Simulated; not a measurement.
# SiB4Os: a trial structure relaxed, part 2 of 2

Aim: relax a trial structure of SiB4Os and see where it ends.

DFT PBE, scalar-relativistic, plane waves, PAW.

## Step 4: Spin check on a coarse mesh

Contents of input.yaml:

```yaml
crystal:
  lattice:
    - [0.0, 2.9427843977, 2.9427843977]
    - [2.9427843977, 0.0, 2.9427843977]
    - [2.9427843977, 2.9427843977, 0.0]
  atoms:
    - { symbol: Si, position: [0.75, 0.75, 0.75] }
    - { symbol: B, position: [0.1092359454, 0.1092359454, 0.6722921637] }
    - { symbol: B, position: [0.1092359454, 0.1092359454, 0.1092359454] }
    - { symbol: B, position: [0.1092359454, 0.6722921637, 0.1092359454] }
    - { symbol: B, position: [0.6722921637, 0.1092359454, 0.1092359454] }
    - { symbol: Os, position: [0.5, 0.5, 0.5], spin: 1.0 }
basis:
  ecutwfc: 420
kpoints:
  mp_grid: { grid: [6, 6, 6] }
hamiltonian:
  xc: pbe
scf:
  occupations: { method: gaussian, width: 0.1 }
  lower_state_search: "off"
output:
  forces: true
  stress: true
  eigenvalues: true
  populations: true
magnetization:
  spin_polarized: true
```

On the command line:

```bash
$ dft run input.yaml --threads 1 --pin off --max-ram 2048MiB --backend cpu --events-out ev --progress --plain --runs-dir out
```

The program printed, shortened:

```text
[...]
SCF converged after 15 iterations
Magnetization: 0.0000 μB (16.0000 up, 16.0000 down)
Absolute magnetization: 0.0000 μB (∫|ρ↑−ρ↓|, with the PAW one-centre terms)
Spin contamination: 0.0000 ħ² per cell (⟨S²⟩ above its minimum at these occupations)
Per-site moments (μB) at R_I (Å): [(-4.4145230619385755e-7, 0.9971110960710811), (2.1081863656986752e-7, 0.750106551498086), (2.1081863651775885e-7, 0.750106551498086), (2.108186364935739e-7, 0.750106551498086), (2.1081863659325492e-7, 0.750106551498086), (3.724907707889926e-7, 1.0201415462758936)]
Free energy (F): -12637.920430 eV
[...]
E sigma→0 (E₀):  -12637.910812 eV
Entropy (-TS):   -0.019237 eV (-3.206 meV/atom)
Fermi energy:    17.440584 eV
[...]
--- Forces (eV/Å), atoms counted from 1 ---
  atom   1  Si    -0.00000000     0.00000000    -0.00000000
  atom   2  B      0.00390940     0.00390940    -0.00390940
  atom   3  B     -0.00390940    -0.00390940    -0.00390940
  atom   4  B      0.00390940    -0.00390940     0.00390940
  atom   5  B     -0.00390940     0.00390940     0.00390940
  atom   6  Os    -0.00000000     0.00000000    -0.00000000
[...]
--- Stress (GPa, compression-positive) ---
       -0.131290       0.000000       0.000000
        0.000000      -0.131290      -0.000000
        0.000000       0.000000      -0.131290
  P = ⅓ Tr σ = -0.1313 GPa (-1.313 kbar)
--- Band table (eV; the first three rows and the last of 32) ---
[... band rows left out ...]
[...]
--- Löwdin populations: 6 sites ---
  site symbol       q [e]    m [muB]
     0     Si      3.2360    -0.0000
     1      B      3.2812     0.0000
     2      B      3.2812     0.0000
     3      B      3.2812     0.0000
     4      B      3.2812     0.0000
     5     Os     15.3398     0.0000
  spilling = 0.009348 (of n_electrons = 32.000000)
```

Run time: 6.3 s. Hardware: 1 thread of Arm Neoverse V2, shared host; peak memory 0.33 GiB.

Per atom:

```
atom  Löwdin electrons
 Si1              3.24
  B2              3.28
  B3              3.28
  B4              3.28
  B5              3.28
 Os6             15.34
```

The Löwdin counts miss 0.30 of the 32 electrons, which the atomic orbitals do not span, so they are no charges.

The same cell is solved with trial moments on Os. The largest site moment that stays is 0.00 μB and the cell's total 0.00 μB. The workflow keeps spin only above 0.25 μB on a site, so the next run goes without spin.

## Step 5: Full relaxation

The end of the coarse run is made exact in the group found at a tolerance of 0.06 Å and reduced to its primitive cell.

input.yaml, as its differences from that of step 4:

```diff
@@ -11,3 +11,3 @@
     - { symbol: B, position: [0.6722921637, 0.1092359454, 0.1092359454] }
-    - { symbol: Os, position: [0.5, 0.5, 0.5], spin: 1.0 }
+    - { symbol: Os, position: [0.5, 0.5, 0.5] }
 basis:
@@ -15,3 +15,3 @@
 kpoints:
-  mp_grid: { grid: [6, 6, 6] }
+  mp_grid: { grid: [12, 12, 12] }
 hamiltonian:
@@ -20,3 +20,2 @@
   occupations: { method: gaussian, width: 0.1 }
-  lower_state_search: "off"
 output:
@@ -25,4 +24,10 @@
   eigenvalues: true
-  populations: true
-magnetization:
-  spin_polarized: true
+  write_density: true
+  write_potential: true
+  elf: true
+  volumetric_format: npy
+relax:
+  adjacent_minimum: "off"
+  f_tol: 0.01
+  max_steps: 80
+  cell: { stress_tol: 0.05 }
```

On the command line:

```bash
$ dft run input.yaml --threads 1 --pin off --max-ram 2048MiB --backend cpu --events-out ev --progress --plain --runs-dir out
```

The program printed, shortened:

```text
Warning: RAYON_NUM_THREADS=1 ignored (pool sized by the plan → 1); use --threads N
[...]
[... 5 set-up lines as earlier in the session ...]
[...]
Crystal: 6 atoms, lattice volume = 50.969 Å³
Basis set: ecut = 420 eV, 965 PW (Γ), exchange–correlation on 60×60×60 points (8 copies of the dense FFT grid, shifted against one another)
Bands: 22, of which v1, the nominal top of the filled ones, is band 16 counted from 1 (15 counted from 0)
[... 1 set-up line as earlier in the session ...]
Space group: F-43m (ITA 216), of the structure as read, at distance tolerance 3.7e-5 Å
k-points: 72 of 1728 (time reversal used)
[...]
--- Band table (eV; the first three rows and the last of 72) ---
[... band rows left out ...]
[...]
--- Relaxed structure (3 steps of the walk, 3 accepted, 1 SCFs on fresh bases) ---
  F+E_penalty+E_count = -12637.92613685 eV   max|allowed force component| = 2.175e-4 eV/Å   (the final SCF, on the basis selected at the relaxed cell)
  cell:  # Å, volume = 50.9796 Å³
    - [1.649626695649947e-33, 2.9429910383487337, 2.9429910383487337]
    - [2.9429910383487337, 2.0508872432404743e-33, 2.9429910383487337]
    - [2.9429910383487337, 2.9429910383487337, -1.4840271045808403e-33]
  atoms:
    - { symbol: Si, position: [0.7499999999999999, 0.7499999999999999, 0.7499999999999999] }
    - { symbol: B, position: [0.10941864894098219, 0.10941864894098219, 0.6717440531770535] }
    - { symbol: B, position: [0.10941864894098219, 0.10941864894098219, 0.10941864894098219] }
    - { symbol: B, position: [0.10941864894098219, 0.6717440531770535, 0.10941864894098213] }
    - { symbol: B, position: [0.6717440531770535, 0.10941864894098219, 0.10941864894098213] }
    - { symbol: Os, position: [0.5, 0.5, 0.5] }
```

It took 31 s on 1 thread of Arm Neoverse V2, shared host; peak memory 0.4 GiB.

The steps of the relaxation:

```csv
step,E - E(step 1) (eV/cell),largest force component (eV/Å),pressure (GPa),volume (Å³)
1,0.0000,0.0180,0.16,50.97
2,0.0000,0.0140,0.09,50.98
3,-0.0001,0.0002,0.01,50.98
4,-0.0001,0.0002,0.01,50.98
```

Step 1 is the start. Step 4 repeats the geometry before it on a plane-wave basis chosen anew for that cell, so its energy need not be comparable with the rows above.

Lengths and angles in the start's conventional setting:

|  | before | after | change |
| --- | --- | --- | --- |
| a (Å) | 5.886 | 5.886 | 0.0 % |
| b (Å) | 5.886 | 5.886 | 0.0 % |
| c (Å) | 5.886 | 5.886 | 0.0 % |
| volume (Å³/atom) | 8.49 | 8.50 | 0.0 % |
| shortest distance (Å) | 1.818 | 1.822 | +0.2 % |
| space group (0.01 Å) | F-43m | F-43m | same |

Forces and stress were held to the start's 24 operations: a distortion of lower symmetry was not tested.

The maps below are laid out on this run's own conventional cell (a, b, c = 5.886, 5.886, 5.886 Å).

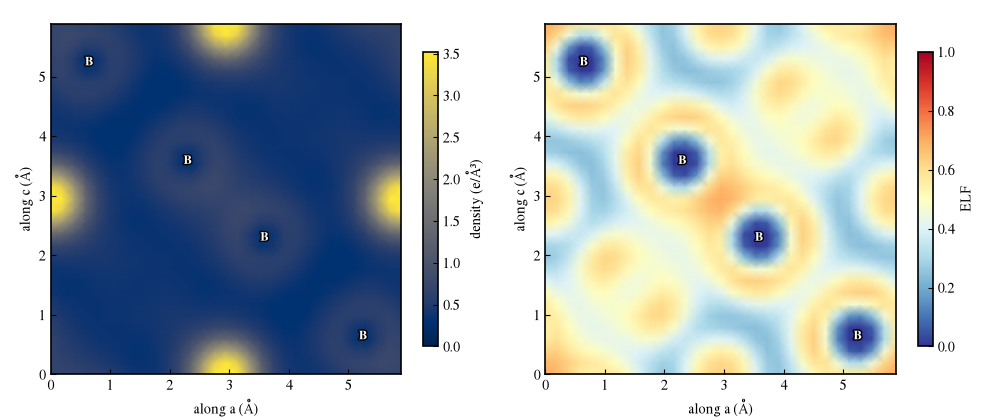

Density (left) and ELF (right) in a lattice plane of the grid's cell (edges 5.89 and 5.89 Å, at 0.109 of the third edge), which holds B. Only atoms in the plane are labelled; the density scale stops at 3.52 e/Å³. Both are smooth fields of the valence electrons: close to the nuclei they are not physical.

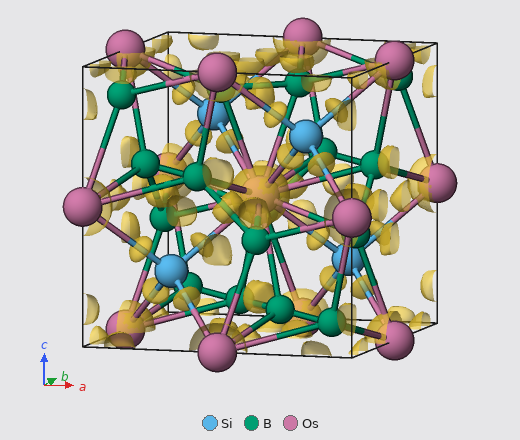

Surface of ELF = 0.66, drawn in one cell.

The highest ELF values outside the cores: 0.72 on the Si–Os line, 0.8 Å from Si; 0.72 on the B–B line, 0.9 Å from B.

## Step 6: Results

What follows sums up all 2 parts. Changes of volume or cell count from the first structure of part 1.

| quantity | value |
| --- | --- |
| symmetry at the end (tolerance 0.05 Å) | space group F-43m (No. 216) |
| conventional cell | a = 5.886 Å, b = 5.886 Å, c = 5.886 Å, α = 90.00°, β = 90.00°, γ = 90.00° |
| volume | 8.50 Å³/atom |
| energy over the elements | +1.02 eV/atom |
| gap on the mesh | none (metal) |

The space group F-43m (No. 216) is kept, and the volume per atom shrinks by 19.6 % from the first guess. The formation energy is positive, so the separate elements lie lower. No finished test with a distortion of lower symmetry is shown, so the end may be a saddle point. The runs treat Os without spin-orbit coupling. Other magnetic orders were not searched.
